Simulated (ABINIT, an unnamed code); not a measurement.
# CdTe (F-43m): Bethe-Salpeter spectra with ABINIT, part 3 of 3

Wanted: excitons and ε₂ of CdTe (F-43m).

ABINIT 10.8.3 and the unnamed code; PBE and many-body steps on it, plane waves. Known limits of the many-body steps: not at the basis limit; mesh may overstate the screening; no spin-orbit coupling; coarse k mesh; bindings not settled in the k mesh.

So far. Step 12 (Empty states on the mesh, 8×8×8 mesh, 36 bands): On this mesh the gap is 0.934 eV.

## Step 14: Window without empty bands

Level of this step: Bethe-Salpeter equation on PBE with a scissors shift, plane waves, norm-conserving pseudopotentials (ABINIT).

run.abi reads:

```
acell 3*1.0 Angstrom
rprim 
  0.000000000000 3.240000000000 3.240000000000
  3.240000000000 0.000000000000 3.240000000000
  3.240000000000 3.240000000000 0.000000000000
ntypat 2
znucl 48 52
natom 2
typat 1 2
xred 
  0.000000000000 0.000000000000 0.000000000000
  0.250000000000 0.250000000000 0.250000000000
pp_dirpath "pseudos"
pseudos "Cd.upf, Te.upf"
ecut 47
ngkpt 4 4 4
nshiftk 1
shiftk 0 0 0
kptopt 1
chksymbreak 0
istwfk *1
occopt 1
irdwfk 1
optdriver 99
bs_calctype 1
mbpt_sciss 0.764 eV
bs_loband 20
nband 22
bs_exchange_term 1
bs_coulomb_term 11
bs_coupling 0
bs_algorithm 1
bs_freq_mesh 0 5 0.05 eV
zcut 0.15 eV
ecuteps 4
ecutwfn 23.5
inclvkb 2
irdscr 1
indata_prefix "in"
outdata_prefix "out"
tmpdata_prefix "tmp"
```

Started as:

```console
> OMP_NUM_THREADS=1 mpirun -n 8 abinit run.abi > log
```

Numbers of over 12 decimals in the logs are rounded to 6 here.

Log:

```text
.Version 10.8.3 of ABINIT. v10.8.2 released Aug 2026.

 Symmetries : space group F-4 3 m (#216); Bravais cF (face-center cubic)
================================================================================
 Values of the parameters that define the memory need of the present run
     intxc =       0    ionmov =       0      iscf =       7    lmnmax =       8
     lnmax =       8     mgfft =      40  mpssoang =       4    mqgrid =    3001
     natom =       2  nloc_mem =       1    nspden =       1   nspinor =       1
    nsppol =       1      nsym =      24    n1xccc =    2501    ntypat =       2
    occopt =       1   xclevel =       2
-    mband =          22        mffmem =           1         mkmem =           1
       mpw =        2525          nfft =       64000          nkpt =           8
================================================================================
  Rough estimation (10% accuracy) of disk space for files :
================================================================================

--------------------------------------------------------------------------------
------------- Echo of variables that govern the present computation ------------
--------------------------------------------------------------------------------
 -outvars: echo values of preprocessed input variables --------
            acell      1.8897261259E+00  1.8897261259E+00  1.8897261259E+00 Bohr

     bs_algorithm           1
     bs_freq_mesh      0.00000000E+00  1.83746611E-01  1.83746611E-03 Hartree
        bs_loband          20
      chksymbreak           0
             ecut      2.35000000E+01 Hartree
          ecuteps      4.00000000E+00 Hartree
          ecutwfn      2.35000000E+01 Hartree
-          fftalg         312
           irdscr           1
[...]
- 48.00000  20.00000  171031                  znucl, zion, pspdat
12 -101130 2 -1 1368                          pspcod,pspxc,lmax,lloc,mmax
     nproj     2     2     2     0
  pspatm : epsatm=   19.67729986
         --- l  ekb(1:nproj) -->
[...]
pspatm: atomic psp has been read  and splines computed

- Te Generated using ONCVPSP code by D. R. Hamann
- 52.00000  24.00000  220131                  znucl, zion, pspdat
12 -101130 3 -1 1294                          pspcod,pspxc,lmax,lloc,mmax
     nproj     2     2     2     2
  pspatm : epsatm=   28.89495404
         --- l  ekb(1:nproj) -->
[...]
2   -3.247931   -0.911641
             3  -10.500497   -3.450012
 pspatm: atomic psp has been read  and splines computed

   2.13717917E+03                                ecore*ucvol(ha*bohr**3)
--------------------------------------------------------------------------------

 ==== K-mesh for the wavefunctions ====
 Number of points in the irreducible wedge :     8
 Reduced coordinates and weights :

     1)     0.00000000E+00  0.00000000E+00  0.00000000E+00       0.01563
     2)     2.50000000E-01  0.00000000E+00  0.00000000E+00       0.12500
     3)     5.00000000E-01  0.00000000E+00  0.00000000E+00       0.06250
[...]
Together with 24 symmetry operations and time-reversal symmetry
 yields    64 points in the full Brillouin Zone.

 ==== Q-mesh for the screening function ====
 Number of points in the irreducible wedge :     8
 Reduced coordinates and weights :

[...]
7)     5.00000000E-01  5.00000000E-01  0.00000000E+00       0.04688
     8)    -2.50000000E-01  5.00000000E-01  2.50000000E-01       0.09375

 Together with 24 symmetry operations and time-reversal symmetry
 yields    64 points in the full Brillouin Zone.

--- !ERROR
message: |
    BSp%nbnds cannot be smaller than homo
    while BSp%nbnds = 22 and Dtset%nelect =    44.00

--- !ERROR
message: |
    BSp%nbnds cannot be smaller than homo
    while BSp%nbnds = 22 and Dtset%nelect =    44.00

--- from the log ---
BSp%nbnds cannot be smaller than homo
    while BSp%nbnds = 22 and Dtset%nelect =    44.00
```

The run stopped with an error.

The program's words: BSp%nbnds cannot be smaller than homo while BSp%nbnds = 22 and Dtset%nelect =    44.00

The fault put into this input: window without empty bands.

## Step 15: The runs together

| run | mesh | transitions | broadening (eV) | direct gap (eV) | lowest state (eV) | binding (eV) | mesh cell's term (eV) | tallest peak (eV) | height |
| --- | --- | --- | --- | --- | --- | --- | --- | --- | --- |
| excitons | 4×4×4 | 768 | 0.15 | 1.534 | 1.441 | 0.093 | 0.097 | 1.45 | 47.5 |
| triplet (no exchange term) | 4×4×4 | 384 | 0.15 | 1.534 | 1.427 | 0.107 | 0.097 | - | - |
| beyond Tamm-Dancoff | 4×4×4 | 384 | 0.15 | 1.534 | 1.440 | 0.094 | 0.097 | 1.45 | 46.8 |
| model screening | 4×4×4 | 768 | 0.15 | 1.534 | - | - | 0.289 | 1.25 | 45.1 |
| denser, shifted k mesh (6×6×6) | 6×6×6 | 2592 | 0.15 | 1.798 | - | - | 0.193 | 4.95 | 12.6 |
| denser, shifted k mesh (8×8×8) | 8×8×8 | 6144 | 0.15 | 1.698 | - | - | 0.144 | 4.90 | 14.1 |

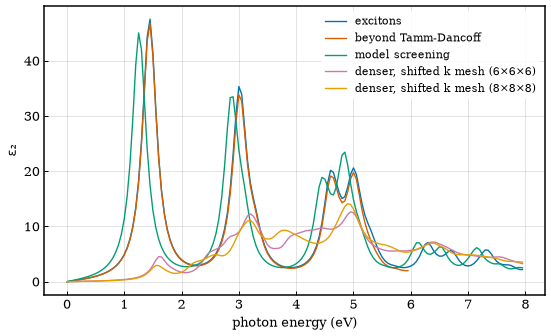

The spectra of the runs.

## Step 16: Summary of results

```
excitons                       : lowest state 1.441 eV (not settled in the k mesh)
triplet (no exchange term)     : lowest state 1.427 eV (not settled in the k mesh)
beyond Tamm-Dancoff            : lowest state 1.440 eV (not settled in the k mesh)
model screening                : tallest peak 1.2 eV
denser, shifted k mesh (6×6×6) : tallest peak 5.0 eV
denser, shifted k mesh (8×8×8) : tallest peak 4.9 eV
```

What this shows: On the 4×4×4 mesh the lowest exciton lies at 1.441 eV, 0.093 eV below the direct gap; one cell of the mesh carries a screened Coulomb term of 0.10 eV, so this binding is not shown settled. Triplet (no exchange term), against «excitons (4×4×4)»: the lowest state moves by −0.013 eV (keys changed: nband, bs_exchange_term and bs_freq_mesh). Triplets are dark. Beyond Tamm-Dancoff, against «excitons (4×4×4)»: the lowest state stays within 0.01 eV (keys changed: nband, bs_coupling and bs_freq_mesh). Model screening, against «excitons (4×4×4)»: the tallest peak goes from 1.45 eV to 1.25 eV (keys changed: bs_coulomb_term, bs_algorithm, irdscr, mdf_epsinf, irdden, bs_haydock_niter and bs_haydock_tol). Denser, shifted k mesh (6×6×6), against «model screening (4×4×4)»: the tallest peak goes from 1.25 eV to 4.95 eV (keys changed: ngkpt, shiftk, kptopt and ecuteps). Denser, shifted k mesh (8×8×8), against «denser, shifted k mesh (6×6×6)»: the tallest peak goes from 4.95 eV to 4.90 eV (keys changed: ngkpt). For «beyond Tamm-Dancoff» the program prints the energy to 0.01 eV alone, so further digits and smaller shifts mean nothing. A rigid shift treats all transitions alike. In the G0W0 table the openings from the upper filled bands to the empty bands at the same k run from +0.66 to +0.76 eV (median +0.66), where the shift is +0.76 eV, so peaks stand off by such differences. Lines within a few meV of each other can be one level split by numerical noise, or distinct levels. Screening is static and electronic alone, and only transitions inside the band window count. The many-body steps are scalar-relativistic: spin-orbit coupling is not in them.

[Paths, hosts, dates, memory and timing lines, banners, echoed tables and standing remarks are left out of the program output.]

[Logs are printed without paths, hosts, clocks, repeated set-up lines and the standing remarks that a program may print on its own settings, such as how far it seeks lower states.]

[Runs of the session that timed out or met a known fault of the program may be left out.]

[Hosts, paths, dates, database ids (printed as entryN), source tags and the programs' standing remarks are cut or masked in the printed files.]

[G0W0 gaps are taken among the corrected bands and points alone; a level outside them can change the order at an edge.]

[Where the unnamed code stands beside ABINIT at settings called matched, ABINIT's density can come from a denser mesh and the files from another edition; pairs whose starting gaps differed by over 0.03 eV were left out, so agreement reads better than it is.]
